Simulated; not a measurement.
# Fe2B: Hubbard U from linear response

Wanted: U for Fe in Fe2B without fitting to experiment.

Calculated with an electronic-structure code; functionals named at each step; plane waves, collinear spin, no spin–orbit coupling.

The database entry behind the starting cell differs from later determinations by our own check (0.1 to 0.3 % short, probably kX units), so it need not match the best structure at ambient conditions.

**1. The starting structure**

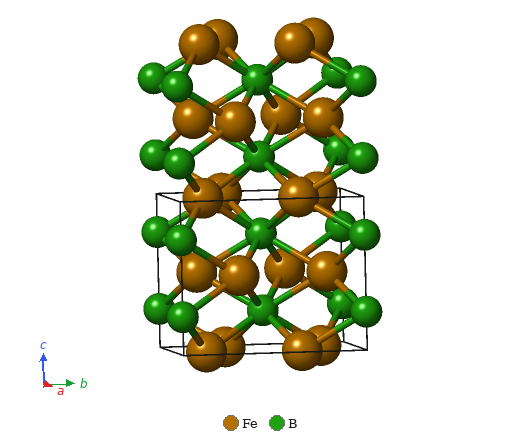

The cell as given, slightly off an axis (iron orange, boron green). 1×1×2 cells are drawn. This picture shows the conventional cell, with its axes. Some periodic images of atoms are drawn too.

**2. The magnetic state**

The response depends on the magnetic state, so a state is chosen first.

2 starts were run under PBE; the lowest per atom is taken, and its run is shown. Energies are taken at zero occupation width. All starts end ferromagnetic.

The input, input.yaml:

```yaml
crystal:
  lattice:
    - [-2.5495, 2.5495, 2.12]
    - [2.5495, -2.5495, 2.12]
    - [2.5495, 2.5495, -2.12]
  atoms:
    - { symbol: Fe, position: [0.167, 0.667, 0.834], spin: 2.8 }
    - { symbol: Fe, position: [0.333, 0.167, 0.5], spin: 2.8 }
    - { symbol: Fe, position: [0.833, 0.333, 0.166], spin: 2.8 }
    - { symbol: Fe, position: [0.667, 0.833, 0.5], spin: 2.8 }
    - { symbol: B, position: [0.75, 0.75, 0.0] }
    - { symbol: B, position: [0.25, 0.25, 0.0] }
magnetization:
  spin_polarized: true
kpoints:
  mp_grid: { grid: [12, 12, 12] }
hamiltonian:
  xc: pbe
scf:
  occupations: { method: fermi_dirac, width: 0.09 }
output:
  eigenvalues: true
```

Run with:

```console
> dft run input.yaml --threads 4 --pin off --max-ram 9216MiB --backend cpu --events-out ev --progress --plain --runs-dir out
```

Numbers of over 12 decimals in the logs are rounded to 6 here.

What it wrote:

```text
Engine: dft, aarch64-unknown-linux-gnu
Pseudopotentials: kind: paw
Pseudopotential: Fe, paw, valence charge 16, recommended cutoff 420 eV (normal), Fe.paw
Pseudopotential: B, paw, valence charge 3, recommended cutoff 420 eV (normal), B.paw
Functional definition: PBE
  parameter kappa = 0.804
  parameter beta = 0.066725
  exchange = pbe_x(kappa = kappa, mu = beta*pi^2/3)
  correlation = pbe_c(beta = beta)
Crystal: 6 atoms, lattice volume = 55.120 Å³
Basis set: ecut = 420 eV, 1039 PW (Γ)
Bands: 49, of which v1, the nominal top of the filled ones, is band 35 counted from 1 (34 counted from 0)
Symmetry: 16 space group operations
Space group: I4/mcm (ITA 140), of the structure as read, at distance tolerance 3.8e-5 Å
Magnetic group: BNS 140.541 (UNI 1201), of the structure as read, at distance tolerance 3.8e-5 Å
k-points: 163 of 1728
Non-local potential: Fe, projectors of the file, l = 0: 3, l = 1: 2, l = 2: 3, l = 3: 1
Non-local potential: B, projectors of the file, l = 0: 2, l = 1: 2, l = 2: 1
PAW form: soft (Blöchl's): semilocal exchange-correlation on the pseudo side does not see the compensation charge
PAW one-centre angular grid: Fe, 590 points (default); XC on 64 Gauss nodes
PAW one-centre angular grid: B, 110 points (default); XC on 64 Gauss nodes
Initial density: superposition of atomic densities (chi_scale 0.1, normalization cell)
Starting moments: Σ|m| = 11.2 μB on 4 of 6 sites
Initial wavefunctions: pseudopotential atomic-orbital guess
Functional: x = pbe(κ = 0.804, μ = 0.219515), c = pbe(β = 0.066725)
[...]
SCF 1 converged in 13 iterations: F = -18235.688514 eV  dr2 = 4.09e-11
[...]
SCF converged after 13 iterations
Magnetization: 7.5102 μB (38.7551 up, 31.2449 down)
Absolute magnetization: 8.3998 μB (∫|ρ↑−ρ↓|, with the PAW one-centre terms)
Spin contamination: 0.1491 ħ² per cell (⟨S²⟩ above its minimum at these occupations)
Per-site moments (μB) at R_I (Å): [(1.927038, 0.897299), (1.927038, 0.897299), (1.927038, 0.897299), (1.927038, 0.897299), (-0.122157, 0.874500), (-0.122157, 0.874500)]
Free energy (F): -18235.688514 eV
Harris-Foulkes:  -18235.688514 eV  (|F-HF|=2.55e-11)
Internal energy: -18235.566920 eV  (E = F + TS)
E sigma→0 (E₀):  -18235.627717 eV
Entropy (-TS):   -0.121594 eV (-20.266 meV/atom)
Fermi energy:    18.352338 eV
--- Per-component energies (eV) ---
  E_band       = -814.444482
  E_kinetic    = 1503.054267
  E_local      = -8788.571490  (includes V_loc(G=0)·N_el)
  E_nonlocal   = 887.264250
  E_hartree    = 3730.906530
  E_xc         = -539.255914
  E_vxc        = -688.312604  (∫ρ·V_xc dr)
  E_paw        = -5615.964147  (= ΣΔE_a)
  E_vpaw       = -1189.696224  (= ΣTr[D̂ρ^β])
  E_aug_tail   = 0.003836  (compensation charges beyond the density's cutoff)
  E_ewald      = -9413.004252
  E_smearing   = -0.121594  (= −TS)
  E_closure    = 0.000000  (closes the sum)
  Σ components = -18235.688514   (vs F -18235.688514, Δ=0.00e0)
--- Band table (eV; the first three rows and the last of 326) ---
  k-point 0 ↑: bands = [... 31 lower, 16.5041, 16.5041, 16.7411, 17.3264, 17.3264, 17.7424, 18.7255, 19.8025, ... 10 higher]
  k-point 1 ↑: bands = [... 31 lower, 16.4072, 16.4751, 16.8279, 17.3213, 17.3643, 17.7461, 18.6825, 19.4968, ... 10 higher]
  k-point 2 ↑: bands = [... 31 lower, 16.3572, 16.3931, 16.9540, 17.3074, 17.4524, 17.7555, 18.6125, 18.9113, ... 10 higher]
  k-point 162 ↓: bands = [... 31 lower, 18.3095, 18.5652, 18.5652, 19.1960, 19.6910, 19.6910, 19.7266, 20.0357, ... 10 higher]
```

The job ended after 22 s (4 threads of Arm Neoverse V1, shared host; peak memory 0.92 GiB).

```csv
start,atoms,final state,energy (meV an atom)
parallel ++++,6,ferromagnetic,0.0
compensated ++−−,6,ferromagnetic,0.0
```

Spin moment in the sphere by atom:

```csv
atom,spin moment in the sphere (μB)
Fe1,1.93
Fe2,1.93
Fe3,1.93
Fe4,1.93
B5,-0.12
B6,-0.12
```

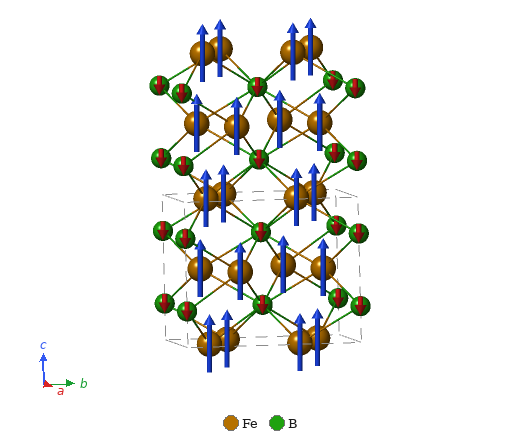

Spin moment in the sphere as arrows, the longest 1.93 μB. Up and down stand for the sign. Arrows give size and sign along the axis of quantisation, drawn up and down the page. Each arrow also spans its atom, so small moments look longer than they are. The two directions have two colours. 1×1×2 conventional cells are drawn. Some periodic images of atoms are drawn too.

Spin density of the compensated ++−− start:

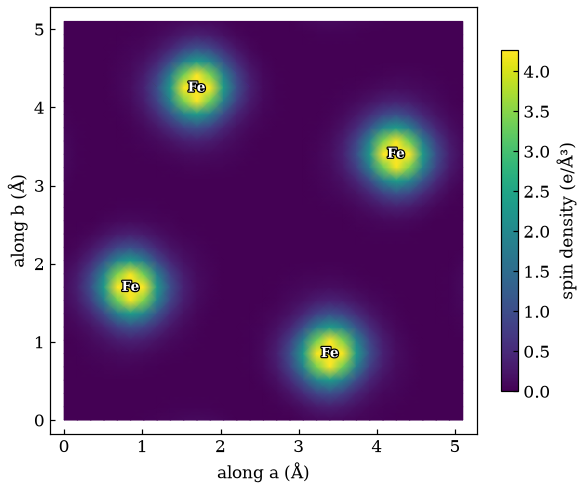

Spin density in the ab plane of the conventional cell at fractional z = 0.000, with atoms of Fe within 0.2 Å of it.

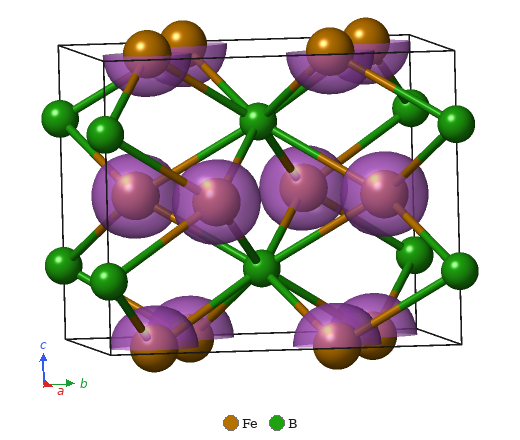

Surface of spin density = 0.5 e/Å³, which holds about 70 % of the integral of its size.

**3. PBE**

A run without U, to see what the plain functional makes of this start.

The input, input.yaml:

```yaml
crystal:
  lattice:
    - [-2.5495, 2.5495, 2.12]
    - [2.5495, -2.5495, 2.12]
    - [2.5495, 2.5495, -2.12]
  atoms:
    - { symbol: Fe, position: [0.167, 0.667, 0.834], spin: 2.1 }
    - { symbol: Fe, position: [0.333, 0.167, 0.5], spin: 2.1 }
    - { symbol: Fe, position: [0.833, 0.333, 0.166], spin: 2.1 }
    - { symbol: Fe, position: [0.667, 0.833, 0.5], spin: 2.1 }
    - { symbol: B, position: [0.75, 0.75, 0.0] }
    - { symbol: B, position: [0.25, 0.25, 0.0] }
magnetization:
  spin_polarized: true
kpoints:
  mp_grid: { grid: [13, 13, 13] }
hamiltonian:
  xc: pbe
scf:
  occupations: { method: fermi_dirac, width: 0.1 }
output:
  eigenvalues: true
```

What it wrote:

```text
[...]
Crystal: 6 atoms, lattice volume = 55.120 Å³
Basis set: ecut = 420 eV, 1039 PW (Γ)
Bands: 48, of which v1, the nominal top of the filled ones, is band 35 counted from 1 (34 counted from 0)
Symmetry: 16 space group operations
[...]
k-points: 196 of 2197
[...]
Starting moments: Σ|m| = 8.4 μB on 4 of 6 sites
[...]
SCF iter   1: F=—  HF=-18237.658595 eV  |F-HF|=—  |Δ(HF+E_count)|=         —  Δρ=1.08e-1 (↑1.08e-1 ↓6.80e-2)  dr2=1.38e1  dr2_m=4.50e-1  M=6.297 μB ∫|m|=6.728 μB  β_m=0.30  ethr=3.10e-3  ⟨swp⟩=5.6  Hψ=58962  notcnv=0  defer=136
[...]
SCF iter  12: F=-18235.702726 eV  HF=-18235.702726 eV  |F-HF|=1.08e-8  |Δ(HF+E_count)|=   2.85e-8  Δρ=3.10e-6 (↑2.09e-6 ↓3.10e-6)  dr2=1.31e-8  dr2_m=1.78e-10  M=7.489 μB ∫|m|=8.375 μB  ethr=1.07e-10  ⟨swp⟩=6.5  Hψ=57543  notcnv=0
SCF 1 converged in 12 iterations: F = -18235.702726 eV  dr2 = 1.31e-8
[...]
SCF converged after 12 iterations
Magnetization: 7.4886 μB (38.7443 up, 31.2557 down)
Absolute magnetization: 8.3752 μB (∫|ρ↑−ρ↓|, with the PAW one-centre terms)
[...]
Per-site moments (μB) at R_I (Å): [(1.921457, 0.897299), (1.921457, 0.897299), (1.921457, 0.897299), (1.921457, 0.897299), (-0.121775, 0.874500), (-0.121775, 0.874500)]
Free energy (F): -18235.702726 eV
[...]
Internal energy: -18235.550975 eV  (E = F + TS)
E sigma→0 (E₀):  -18235.626851 eV
Entropy (-TS):   -0.151750 eV (-25.292 meV/atom)
Fermi energy:    18.351741 eV
[...]
--- Band table (eV; the first three rows and the last of 392) ---
  k-point 0 ↑: bands = [... 31 lower, 16.5072, 16.5072, 16.7450, 17.3291, 17.3291, 17.7445, 18.7278, 19.8033, ... 9 higher]
  k-point 1 ↑: bands = [... 31 lower, 16.4215, 16.4824, 16.8219, 17.3246, 17.3616, 17.7478, 18.6904, 19.5375, ... 9 higher]
  k-point 2 ↑: bands = [... 31 lower, 16.3583, 16.4118, 16.9395, 17.3129, 17.4401, 17.7561, 18.6232, 19.0036, ... 9 higher]
  k-point 195 ↓: bands = [... 31 lower, 18.2962, 18.6023, 18.6243, 19.1911, 19.5467, 19.6948, 19.7214, 19.9955, ... 9 higher]
```

Run time: 25 s. Hardware: 4 threads; peak memory 1 GiB; 94 s of CPU time.

Read from the output:

```
magnetization  : 7.489 μB
final state    : ferromagnetic
largest moment : 1.921 μB
```

**4. PBE, one cell**

The cheapest recipe shifts the site in the one cell.

input.yaml: that of step 3 with these lines changed.

```diff
@@ -15,5 +15,6 @@
 kpoints:
-  mp_grid: { grid: [13, 13, 13] }
+  mp_grid: { grid: [9, 9, 9] }
 hamiltonian:
   xc: pbe
+  hubbard: { sites: [{ species: Fe, l: d, u_eff: linear-response }] }
 scf:
```

What it wrote:

```text
Fe: projections on atomic orbitals take those of the free atom [Ne] 3s2 3p6 3d6 4s2, of charge +0.00 (hamiltonian.pseudopotentials.projection_atoms); the dataset's partial waves leave at most 1.1e-6 of an orbital's norm unspanned inside its sphere
B: projections on atomic orbitals take those of the free atom [He] 2s2 2p1, of charge +0.00 (hamiltonian.pseudopotentials.projection_atoms); the dataset's partial waves leave at most 3.0e-9 of an orbital's norm unspanned inside its sphere
[...]
davidson cushion auto → off  (block headroom 8 ≥ Hubbard manifold empty extent 8; pin scf.eigensolver.cushion to override)
LR-U cycle 1: input U_eff = [0.000, 0.000, 0.000, 0.000] eV
Crystal: 6 atoms, lattice volume = 55.120 Å³
Basis set: ecut = 420 eV, 1039 PW (Γ)
Bands: 48, of which v1, the nominal top of the filled ones, is band 35 counted from 1 (34 counted from 0)
Symmetry: 16 space group operations
[...]
k-points: 75 of 729
[...]
Starting moments: Σ|m| = 8.4 μB on 4 of 6 sites
[...]
iter 1 solved again at ethr=7.50e-3 eV; its pass at ethr=1.00e-1 eV (dr2=5.25e0 eV) is discarded
[...]
SCF iter   7: F=—  HF=-18235.687638 eV  |F-HF|=—  |Δ(HF+E_count)|=   7.18e-3  Δρ=1.49e-3 (↑1.49e-3 ↓7.03e-4)  dr2=4.39e-4  dr2_m=5.60e-4  M=7.314 μB ∫|m|=8.168 μB  β_m=0.30  ethr=1.93e-6  ⟨swp⟩=2.7  Hψ=13513  notcnv=0  defer=3
[...]
spin-set hold released at iteration 7 (site moments contracting): the magnetisation degrees of freedom join the quasi-Newton model from the next iteration; the mixer history was flushed
SCF iter   8: F=—  HF=-18235.694311 eV  |F-HF|=—  |Δ(HF+E_count)|=   6.67e-3  Δρ=1.66e-3 (↑1.66e-3 ↓1.19e-3)  dr2=1.72e-4  dr2_m=9.97e-4  M=7.334 μB ∫|m|=8.192 μB  β_m=0.61  ethr=6.27e-7  ⟨swp⟩=3.3  Hψ=15459  notcnv=0  defer=1
[...]
SCF iter  17: F=-18235.702845 eV  HF=-18235.702845 eV  |F-HF|=0.00e0  |Δ(HF+E_count)|=  3.27e-11  Δρ=6.59e-8 (↑3.66e-8 ↓6.59e-8)  dr2=3.61e-12  dr2_m=2.49e-13  M=7.475 μB ∫|m|=8.363 μB  ethr=1.38e-12 (applied; sched 1.00e-12)  ⟨swp⟩=2.0  Hψ=12784  notcnv=0
SCF 1 converged in 17 iterations: F = -18235.702845 eV  dr2 = 3.61e-12
[...]
Symmetry: 4 space group operations
k-points: 125 of 729 (time reversal used)
[...]
Starting moments: Σ|m| = 8.4 μB on 4 of 6 sites; this step starts from the density that it was given
[...]
SCF 2 converged in 15 iterations: F = -18235.617734 eV  dr2 = 4.77e-12
LR-U cycle 1: largest |computed − input| of the U and V asked for = 5.0809 eV
LR-U result after 1 cycle(s), on one cell, whose images are shifted too, at d_alpha = 0.0125 eV:
  orbit [0, 1, 2, 3]: n₀ = 6.8099, χ₀ = -1.0144 eV⁻¹, χ = -0.1651 eV⁻¹, U = 5.081 eV (written back: yes)
Signs of the perturbation — each orbit's converged response is one sign's alone; on orbit [0, 1, 2, 3], the minus sign is not solved: the plus sign's trace and free energy read its response alike
[...]
SCF 3 converged in 20 iterations: F = -18221.156107 eV  dr2 = 5.41e-8
[...]
k-points: 205 of 729
[...]
SCF 4 converged in 6 iterations: F = -18221.191736 eV  dr2 = 9.59e-9
[...]
SCF 5 converged in 2 iterations: F = -18221.191736 eV  dr2 = 5.44e-9
Symmetry: 2 space group operations
k-points: 205 of 729 (time reversal used)
[...]
SCF 6 converged in 4 iterations: F = -18221.191736 eV  dr2 = 1.16e-9
an SCF along what the orbitals of the run's state read of its open shells (or to have them read: on a GPU, or by another smearing), with 14 of the crystal's symmetry operations given up (205 k-points in place of 75), reached no lower state that the run goes on to. This is no proof of a minimum
SCF converged after 2 iterations
Stability not told: the lowest value that the SCF's own minimisation read on its close, 7.3e-2 (residual 3.8e-3), is positive but too near zero to vouch for directions that it does not look along: no lower mode is shown, and none is ruled out
Magnetization: 9.9307 μB (39.9654 up, 30.0346 down)
Absolute magnetization: 11.4639 μB (∫|ρ↑−ρ↓|, with the PAW one-centre terms)
[...]
Per-site moments (μB) at R_I (Å): [(2.565681, 0.897299), (2.565681, 0.897299), (2.565681, 0.897299), (2.565681, 0.897299), (-0.264461, 0.874500), (-0.264461, 0.874500)]
Free energy (F): -18221.191736 eV
[...]
Internal energy: -18221.146752 eV  (E = F + TS)
E sigma→0 (E₀):  -18221.169244 eV
Entropy (-TS):   -0.044984 eV (-7.497 meV/atom)
Fermi energy:    18.618516 eV
[...]
--- Band table (eV; the first three rows and the last of 410) ---
  k-point 0 ↑: bands = [... 31 lower, 14.4076, 14.4847, 14.7302, 15.3189, 15.4040, 15.4466, 17.0673, 18.9547, ... 9 higher]
  k-point 1 ↑: bands = [... 31 lower, 14.3152, 14.4640, 14.8535, 15.3101, 15.3776, 15.4483, 17.0864, 18.3637, ... 9 higher]
  k-point 2 ↑: bands = [... 31 lower, 14.2101, 14.4800, 15.0088, 15.2938, 15.3101, 15.4866, 17.1926, 17.3050, ... 9 higher]
  k-point 204 ↓: bands = [... 31 lower, 20.3914, 20.4638, 20.6747, 20.8774, 21.0123, 21.6481, 21.8386, 21.9275, ... 9 higher]
Occupation matrices written to <dir>
```

The job ended after 5 min (4 threads; peak memory 3.9 GiB; 19 min of CPU time).

The response of each shell:

```csv
site,electrons,χ₀ (1/eV),χ (1/eV),U (eV)
Fe1 and 3 alike,6.810,-1.014,-0.1651,5.08
```

For Fe1 the on-site elements alone give 1/χ₀ − 1/χ = 5.07 eV, the inverses of the full matrices 4.72 eV, and the program reports 5.08 eV, after an interpolation towards a dense mesh that it makes on unshifted meshes and on single cells of several shells. The state, moments and gap printed next belong to the closing SCF at this U.

Numbers from this step:

```
magnetization  : 9.931 μB
final state    : ferromagnetic
largest moment : 2.566 μB
```

U on Fe is 5.08 eV. All images of the site are shifted together here, so the value is not converged.

(Part 1 of 2 ends here.)

[Logs and program files are shortened in this print: banners, set-up blocks, solver, clock and traceback lines can be left out without a mark of their own.]

[Logs are printed without paths, hosts, clocks, repeated set-up lines and the standing remarks that a program may print on its own settings, such as how far it seeks lower states.]

[Hosts, paths, dates, database ids (printed as entryN), source tags and the programs' standing remarks are cut or masked in the printed files.]

[Where a cell is said to come from a database of computed structures, the database is the Materials Project.]
